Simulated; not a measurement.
**BaLiF3 (Pm-3m): the host for defect calculations**

Aim: the runs on the perfect crystal BaLiF3 (Pm-3m) that a defect calculation needs first.

Method: plane-wave PAW DFT, PBEsol; single point of the host's primitive cell on a dense mesh; PAW set soft_1, in the first sound run; inputs show where later runs differ.

**1. The structure**

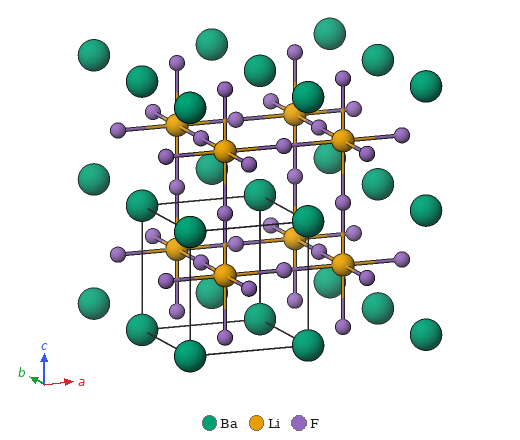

The cell as given, slightly off an axis (barium teal, lithium orange, fluorine purple). 2×2×2 cells are drawn. Some periodic images of atoms are drawn too.

**2. Primitive cell on a dense mesh**

A dense mesh gives the host's converged energy, against which the supercell's sampling is tested.

dense/input.yaml reads:

```yaml
crystal:
  lattice:
    - [3.95853372, 0.0, 0.0]
    - [0.0, 3.95853372, 0.0]
    - [0.0, 0.0, 3.95853372]
  atoms:
    - { symbol: Ba, position: [0.0, 0.0, 0.0] }
    - { symbol: Li, position: [0.5, 0.5, 0.5] }
    - { symbol: F, position: [0.0, 0.5, 0.5] }
    - { symbol: F, position: [0.5, 0.5, 0.0] }
    - { symbol: F, position: [0.5, 0.0, 0.5] }
basis:
  ecutwfc: 420
  xc_grid: 2
hamiltonian:
  xc: pbesol
  pseudopotentials: { kind: paw, paw: { folder: soft_1 }, xc_functional: pbe }
kpoints:
  mp_grid: { grid: [7, 7, 7] }
scf:
  occupations: { method: fermi_dirac, width: 0.01 }
  max_iter: 80
```

Launch:

```sh
> dft run input.yaml --threads 4 --pin off --max-ram 15073MiB --backend cpu --events-out ev --progress --plain --runs-dir out
```

Numbers of over 12 decimals in the logs are rounded to 6 here.

Output:

```text
Engine: dft, aarch64-unknown-linux-gnu
Pseudopotentials: kind: paw
Pseudopotential: Ba, paw, valence charge 10, recommended cutoff 420 eV (normal), soft_1/Ba.paw
Pseudopotential: Li, paw, valence charge 3, recommended cutoff 420 eV (normal), soft_1/Li.paw
Pseudopotential: F, paw, valence charge 7, recommended cutoff 420 eV (normal), soft_1/F.paw
Functional definition: PBEsol
  exchange = pbesol_x
  correlation = pbesol_c
Crystal: 5 atoms, lattice volume = 62.030 Å³
Basis set: ecut = 420 eV, 1213 PW (Γ), exchange–correlation on 54×54×54 points (8 copies of the dense FFT grid, shifted against one another)
Bands: 22, of which v1, the nominal top of the filled ones, is band 17 counted from 1 (16 counted from 0)
Symmetry: 48 space group operations
Space group: Pm-3m (ITA 221), of the structure as read, at distance tolerance 4.0e-5 Å
k-points: 20 of 343
Non-local potential: Ba, projectors of the file, l = 0: 3, l = 1: 2, l = 2: 2, l = 3: 2
Non-local potential: Li, projectors of the file, l = 0: 3, l = 1: 2, l = 2: 1
Non-local potential: F, projectors of the file, l = 0: 2, l = 1: 2, l = 2: 1
PAW form: soft (Blöchl's): semilocal exchange-correlation on the pseudo side does not see the compensation charge
PAW frozen core: Ba, regenerated for the run's functional, and the local potential with it (the file was generated under x = pbe(κ = 0.804, μ = 0.219515), c = pbe(β = 0.066725))
PAW frozen core: F, regenerated for the run's functional, and the local potential with it (the file was generated under x = pbe(κ = 0.804, μ = 0.219515), c = pbe(β = 0.066725))
PAW one-centre angular grid: Ba, 194 points (default); XC on 64 Gauss nodes
PAW one-centre angular grid: Li, 110 points (default); XC on 64 Gauss nodes
PAW one-centre angular grid: F, 110 points (default); XC on 64 Gauss nodes
Initial density: superposition of atomic densities (chi_scale 0.1, normalization cell, long waves kept (reshape's long-wave potential 0.00 eV rms))
Initial wavefunctions: pseudopotential atomic-orbital guess
Functional: x = pbesol(κ = 0.804, μ = 0.123457), c = pbesol(β = 0.046)
SCF iter   1: F=—  HF=-8479.276946 eV  |F-HF|=—  |Δ(HF+E_count)|=         —  Δρ=1.40e-1  dr2=1.08e1  ethr=3.10e-3  ⟨swp⟩=9.9  Hψ=3027  notcnv=0
preconditioner: auto → Resta (q_TF=auto, 2.468 Å⁻¹)  ε∞=4.5  [insulator: Δε(μ)=3.409 eV  Ē_g=13.709 eV  σ=0.010 eV  W_gap=1.00  n_scr=18 (ndim 8)  ℏωp=25.8 eV  f_vac=0.000  D(μ)=0.00/eV (n_scr^D=0)  ε∞_Penn≈4.5]
SCF iter   2: F=—  HF=-8476.593328 eV  |F-HF|=—  |Δ(HF+E_count)|=    2.68e0  Δρ=4.79e-2  dr2=9.67e-1  ethr=3.10e-3  ⟨swp⟩=4.0  Hψ=1189  notcnv=0  defer=20
SCF iter   3: F=—  HF=-8476.414933 eV  |F-HF|=—  |Δ(HF+E_count)|=   1.78e-1  Δρ=1.86e-2  dr2=3.09e-1  ethr=2.84e-3  ⟨swp⟩=2.5  Hψ=724  notcnv=0  defer=20
SCF iter   4: F=—  HF=-8476.329432 eV  |F-HF|=—  |Δ(HF+E_count)|=   8.55e-2  Δρ=3.68e-3  dr2=1.43e-2  ethr=9.08e-4  ⟨swp⟩=3.0  Hψ=859  notcnv=0  defer=20
SCF iter   5: F=—  HF=-8476.327186 eV  |F-HF|=—  |Δ(HF+E_count)|=   2.25e-3  Δρ=6.13e-4  dr2=2.20e-4  ethr=4.22e-5  ⟨swp⟩=3.1  Hψ=898  notcnv=0
automatic band count: iteration 5 solves 21 bands in place of 22: the levels show a gap, and the empty bands left out lie too high to hold charge; the band table lists the bands solved (type scf.n_extra_bands for more)
SCF iter   6: F=—  HF=-8476.327201 eV  |F-HF|=—  |Δ(HF+E_count)|=   1.54e-5  Δρ=9.14e-5  dr2=7.43e-6  ethr=6.47e-7  ⟨swp⟩=2.0  Hψ=703  notcnv=0
SCF iter   7: F=—  HF=-8476.327129 eV  |F-HF|=—  |Δ(HF+E_count)|=   7.16e-5  Δρ=3.01e-5  dr2=6.53e-7  ethr=2.19e-8  ⟨swp⟩=2.0  Hψ=760  notcnv=0
SCF iter   8: F=-8476.327129 eV  HF=-8476.327129 eV  |F-HF|=7.62e-10  |Δ(HF+E_count)|=   1.39e-7  Δρ=4.05e-6  dr2=6.96e-9  ethr=2.94e-10  ⟨swp⟩=3.0  Hψ=959  notcnv=0
SCF 1 converged in 8 iterations: F = -8476.327129 eV  dr2 = 6.96e-9
  greatest PAW one-centre occupation: 1.000 electrons in one spin orbital (limit 2), on the Li atom at site 1 (counted from 0), in its partial waves of l = 0
SCF converged after 8 iterations
Free energy (F): -8476.327129 eV
Harris-Foulkes:  -8476.327129 eV  (|F-HF|=7.62e-10)
Internal energy: -8476.327129 eV  (E = F + TS)
E sigma→0 (E₀):  -8476.327129 eV
Fermi energy:    8.361267 eV
--- Per-component energies (eV) ---
  E_band       = -141.833284
  E_kinetic    = 771.767281
  E_local      = -1934.633861  (includes V_loc(G=0)·N_el)
  E_nonlocal   = 337.267727
  E_hartree    = 699.221489
  E_xc         = -436.325197
  E_vxc        = -437.802760  (∫ρ·V_xc dr)
  E_paw        = -5726.836721  (= ΣΔE_a)
  E_vpaw       = -276.879945  (= ΣTr[D̂ρ^β])
  E_aug_tail   = 0.002387  (compensation charges beyond the density's cutoff)
  E_ewald      = -2187.068998
  E_core_change = 0.278766  (= ΣΔE_core)
  E_smearing   = -0.000000  (= −TS)
  E_closure    = -0.000000  (closes the sum)
  Σ components = -8476.327129   (vs F -8476.327129, Δ=0.00e0)
```

Run time: 0.72 s. Hardware: 4 threads of Arm Neoverse V1, shared host; peak memory 0.32 GiB.

**3. Self-consistent run**

This step: plane-wave PAW DFT, PBEsol; single point of the defect-free supercell, a test of its k-points; PAW set soft_1.

System of this step: BaLiF3 (Pm-3m). The structure is cubic, space group Pm-3m (No. 221). Conventional cell: a = 3.959 Å, b = 3.959 Å, c = 3.959 Å, α = 90.00°, β = 90.00°, γ = 90.00°. Nearest to Ba lie 12 F at 2.80 Å. Nearest to Li lie 6 F at 1.98 Å. Nearest to F lie 2 Li at 1.98 Å and 4 Ba at 2.80 Å. Farther neighbours and most contacts between anions are not listed.

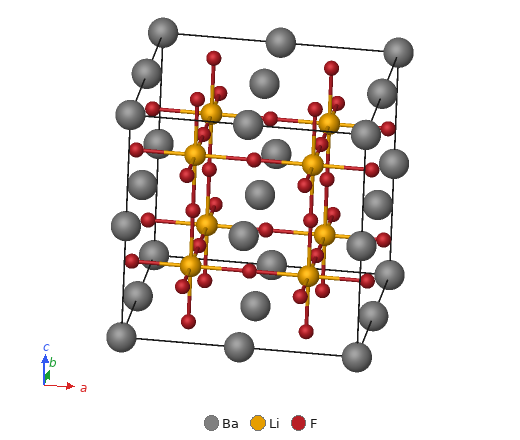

The cell of this step (barium grey, lithium orange, fluorine red). Some periodic images of atoms are drawn too.

pristine.sampling/input.yaml reads:

```yaml
crystal:
  lattice:
    - [7.9170674401, 0.0, 0.0]
    - [0.0, 7.9170674401, 0.0]
    - [0.0, 0.0, 7.9170674401]
  atoms:
    - { symbol: Ba, position: [0.0, 0.0, 0.0] }
    - { symbol: Li, position: [0.25, 0.25, 0.25] }
    - { symbol: F, position: [0.0, 0.25, 0.25] }
    - { symbol: F, position: [0.25, 0.25, 0.0] }
    - { symbol: F, position: [0.25, 0.0, 0.25] }
    - { symbol: Ba, position: [0.0, 0.0, 0.5] }
    - { symbol: Li, position: [0.25, 0.25, 0.75] }
    - { symbol: F, position: [0.0, 0.25, 0.75] }
    - { symbol: F, position: [0.25, 0.25, 0.5] }
    - { symbol: F, position: [0.25, 0.0, 0.75] }
    - { symbol: Ba, position: [0.0, 0.5, 0.0] }
    - { symbol: Li, position: [0.25, 0.75, 0.25] }
    - { symbol: F, position: [0.0, 0.75, 0.25] }
    - { symbol: F, position: [0.25, 0.75, 0.0] }
    - { symbol: F, position: [0.25, 0.5, 0.25] }
    - { symbol: Ba, position: [0.0, 0.5, 0.5] }
    - { symbol: Li, position: [0.25, 0.75, 0.75] }
    - { symbol: F, position: [0.0, 0.75, 0.75] }
    - { symbol: F, position: [0.25, 0.75, 0.5] }
    - { symbol: F, position: [0.25, 0.5, 0.75] }
    - { symbol: Ba, position: [0.5, 0.0, 0.0] }
    - { symbol: Li, position: [0.75, 0.25, 0.25] }
    - { symbol: F, position: [0.5, 0.25, 0.25] }
    - { symbol: F, position: [0.75, 0.25, 0.0] }
    - { symbol: F, position: [0.75, 0.0, 0.25] }
    - { symbol: Ba, position: [0.5, 0.0, 0.5] }
    - { symbol: Li, position: [0.75, 0.25, 0.75] }
    - { symbol: F, position: [0.5, 0.25, 0.75] }
    - { symbol: F, position: [0.75, 0.25, 0.5] }
    - { symbol: F, position: [0.75, 0.0, 0.75] }
    - { symbol: Ba, position: [0.5, 0.5, 0.0] }
    - { symbol: Li, position: [0.75, 0.75, 0.25] }
    - { symbol: F, position: [0.5, 0.75, 0.25] }
    - { symbol: F, position: [0.75, 0.75, 0.0] }
    - { symbol: F, position: [0.75, 0.5, 0.25] }
    - { symbol: Ba, position: [0.5, 0.5, 0.5] }
    - { symbol: Li, position: [0.75, 0.75, 0.75] }
    - { symbol: F, position: [0.5, 0.75, 0.75] }
    - { symbol: F, position: [0.75, 0.75, 0.5] }
    - { symbol: F, position: [0.75, 0.5, 0.75] }
basis:
  ecutwfc: 420
  xc_grid: 2
hamiltonian:
  xc: pbesol
  pseudopotentials: { kind: paw, paw: { folder: soft_1 }, xc_functional: pbe }
kpoints:
  mp_grid: { grid: [1, 1, 1] }
scf:
  occupations: { method: fermi_dirac, width: 0.01 }
  max_iter: 80
```

Output:

```text
[...]
Crystal: 40 atoms, lattice volume = 496.241 Å³
Basis set: ecut = 420 eV, 9771 PW (Γ), exchange–correlation on 108×108×108 points (8 copies of the dense FFT grid, shifted against one another)
Bands: 176, of which v1, the nominal top of the filled ones, is band 136 counted from 1 (135 counted from 0)
Symmetry: 384 space group operations
[...]
k-points: 1
[...]
SCF iter   1: F=—  HF=-67833.139146 eV  |F-HF|=—  |Δ(HF+E_count)|=         —  Δρ=1.37e-1  dr2=8.30e1  ethr=3.10e-3  ⟨swp⟩=6.0  Hψ=750  notcnv=0  defer=17
[...]
SCF iter   8: F=-67810.227410 eV  HF=-67810.227410 eV  |F-HF|=2.94e-8  |Δ(HF+E_count)|=   1.16e-6  Δρ=4.66e-6  dr2=8.01e-8  ethr=1.82e-10  ⟨swp⟩=3.0  Hψ=370  notcnv=0
SCF 1 converged in 8 iterations: F = -67810.227410 eV  dr2 = 8.01e-8
[...]
SCF converged after 8 iterations
Free energy (F): -67810.227410 eV
[...]
Internal energy: -67810.227410 eV  (E = F + TS)
E sigma→0 (E₀):  -67810.227410 eV
Fermi energy:    8.365270 eV
[...]
```

It took 2 s on 4 threads; peak memory 0.58 GiB; 6.9 s of CPU time.

This step gave:

- energy over dense mesh: 0.009741 eV/atom

**4. Defect free supercell relaxed from its symmetric sites**

This cell, the one that will hold the defects, is built from the relaxed host. Symmetry fixes every atom, so this run gives the energy of the symmetric cell at the supercell's k-points, the reference for the test of stability.

This step: plane-wave PAW DFT, PBEsol; relaxation of the defect-free supercell from its symmetric sites; PAW set soft_1.

pristine.symmetric/input.yaml, as its differences from pristine.sampling/input.yaml of step 3:

```diff
@@ -57 +57,12 @@
   max_iter: 80
+output:
+  forces: true
+relax:
+  f_tol: 0.01
+  max_steps: 60
+  escape_saddle: false
+checkpoint:
+  write: "../pristine.symmetric.run"
+  compress: false
+  write_wavefunctions: false
+  write_every: 100000
```

Output:

```text
[... repeated set-up lines and file paths are left out, and long positions are rounded to six places ...]
[...]
Crystal: 40 atoms, lattice volume = 496.241 Å³
Basis set: ecut = 420 eV, 9771 PW (Γ), exchange–correlation on 108×108×108 points (8 copies of the dense FFT grid, shifted against one another)
Bands: 176, of which v1, the nominal top of the filled ones, is band 136 counted from 1 (135 counted from 0)
Symmetry: 384 space group operations
[...]
k-points: 1
[...]
SCF iter   1: F=—  HF=-67833.139140 eV  |F-HF|=—  |Δ(HF+E_count)|=         —  Δρ=1.37e-1  dr2=8.30e1  ethr=3.10e-3  ⟨swp⟩=6.0  Hψ=750  notcnv=0  defer=17
[...]
SCF iter   8: F=-67810.227410 eV  HF=-67810.227410 eV  |F-HF|=2.95e-8  |Δ(HF+E_count)|=   1.12e-6  Δρ=4.66e-6  dr2=7.94e-8  ethr=3.68e-11  ⟨swp⟩=3.0  Hψ=665  notcnv=0
SCF 1 converged in 8 iterations: F = -67810.227410 eV  dr2 = 7.94e-8
[...]
relax step   1: F+E_penalty+E_count = -67810.22740952 eV  Δ(F+E_penalty+E_count) = +0.000e0 eV  max|allowed force component| = 1.228e-24 eV/Å  Δτ_max = 0.0000 Å  (8 SCF iters, accepted)
SCF converged after 8 iterations
Free energy (F): -67810.227410 eV
[...]
Internal energy: -67810.227410 eV  (E = F + TS)
E sigma→0 (E₀):  -67810.227410 eV
Fermi energy:    8.365270 eV
[...]
--- Relaxed structure (1 steps of the walk, 1 accepted, 0 SCFs on fresh bases) ---
  F+E_penalty+E_count = -67810.22740952 eV   max|allowed force component| = 1.228e-24 eV/Å
  atoms:
    - { symbol: Ba, position: [0.0, 0.0, 0.0] }
    - { symbol: Li, position: [0.250000, 0.250000, 0.250000] }
    - { symbol: F, position: [0.0, 0.250000, 0.250000] }
    - { symbol: F, position: [0.250000, 0.250000, 0.0] }
    - { symbol: F, position: [0.250000, 0.0, 0.250000] }
    - { symbol: Ba, position: [0.0, 0.0, 0.500000] }
    - { symbol: Li, position: [0.250000, 0.250000, 0.75] }
    - { symbol: F, position: [0.0, 0.250000, 0.75] }
    - { symbol: F, position: [0.250000, 0.250000, 0.500000] }
    - { symbol: F, position: [0.250000, 0.0, 0.75] }
    - { symbol: Ba, position: [0.0, 0.500000, 0.0] }
    - { symbol: Li, position: [0.250000, 0.75, 0.250000] }
    - { symbol: F, position: [0.0, 0.75, 0.250000] }
    - { symbol: F, position: [0.250000, 0.75, 0.0] }
    - { symbol: F, position: [0.250000, 0.500000, 0.250000] }
    - { symbol: Ba, position: [0.0, 0.500000, 0.500000] }
    - { symbol: Li, position: [0.250000, 0.75, 0.75] }
    - { symbol: F, position: [0.0, 0.75, 0.75] }
    - { symbol: F, position: [0.250000, 0.75, 0.500000] }
    - { symbol: F, position: [0.250000, 0.500000, 0.75] }
    - { symbol: Ba, position: [0.500000, 0.0, 0.0] }
    - { symbol: Li, position: [0.75, 0.250000, 0.250000] }
    - { symbol: F, position: [0.500000, 0.250000, 0.250000] }
    - { symbol: F, position: [0.75, 0.250000, 0.0] }
    - { symbol: F, position: [0.75, 0.0, 0.250000] }
    - { symbol: Ba, position: [0.500000, 0.0, 0.500000] }
    - { symbol: Li, position: [0.75, 0.250000, 0.75] }
    - { symbol: F, position: [0.500000, 0.250000, 0.75] }
    - { symbol: F, position: [0.75, 0.250000, 0.500000] }
    - { symbol: F, position: [0.75, 0.0, 0.75] }
    - { symbol: Ba, position: [0.500000, 0.500000, 0.0] }
    - { symbol: Li, position: [0.75, 0.75, 0.250000] }
    - { symbol: F, position: [0.500000, 0.75, 0.250000] }
    - { symbol: F, position: [0.75, 0.75, 0.0] }
    - { symbol: F, position: [0.75, 0.500000, 0.250000] }
    - { symbol: Ba, position: [0.500000, 0.500000, 0.500000] }
    - { symbol: Li, position: [0.75, 0.75, 0.75] }
    - { symbol: F, position: [0.500000, 0.75, 0.75] }
    - { symbol: F, position: [0.75, 0.75, 0.500000] }
    - { symbol: F, position: [0.75, 0.500000, 0.75] }
```

Elapsed: 2.3 s, on 4 threads; peak memory 0.6 GiB.

The forces vanish from the start, and no atom moves.

(Continued in part 2 of 2.)

[Logs are printed without paths, hosts, clocks, repeated set-up lines and the standing remarks that a program may print on its own settings, such as how far it seeks lower states.]

[Hosts, paths, dates, database ids (printed as entryN), source tags and the programs' standing remarks are cut or masked in the printed files.]

[Runs of the host that timed out are not shown.]

[For some hosts the program warned that the k-mesh of the response run may be too coarse for force constants and the static dielectric constant; such warnings are not always shown.]
